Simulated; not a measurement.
# SrO: electron bands by LDA and r²SCAN

SrO (space group P6₃/mmc, No. 194); a = 3.478 Å and c = 6.086 Å. The same cell and path were run with LDA and r²SCAN. Each set has its zero at its own valence-band top.

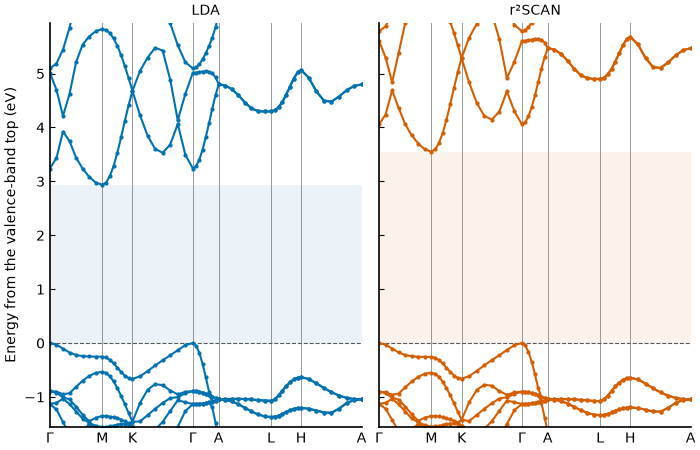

```
functional  gap on the path (eV)  smallest vertical gap (eV)  valence top  conduction bottom
       LDA                  2.94                        3.19            Γ                  M
    r²SCAN                  3.55                        3.81            Γ                  M
```

r²SCAN gives the widest gap on this path, 3.55 eV, and LDA the narrowest, 2.94 eV: 0.61 eV apart. Both band edges stay at the same points. This is not the usual form of SrO, which has the space group Fm3̄m.

Values given without a source come from calculations.

Wall times of the underlying runs (SrO, 4 atoms, k-mesh 9×9×4), all on 2 threads of Arm Neoverse V2, shared host:

| run | level | cutoff | dense mesh | wall time |
| --- | --- | --- | --- | --- |
| cell relaxation | LDA | 420 eV | – | 5.1 s |
| SCF, dense-mesh levels and bands, from a saved state | LDA | 420 eV | 24×24×10 | 13 s |
| SCF | r2SCAN | 500 eV | – | 4 s |
| SCF, dense-mesh levels and bands, from a saved state | r2SCAN | 500 eV | 18×18×8 | 15 s |
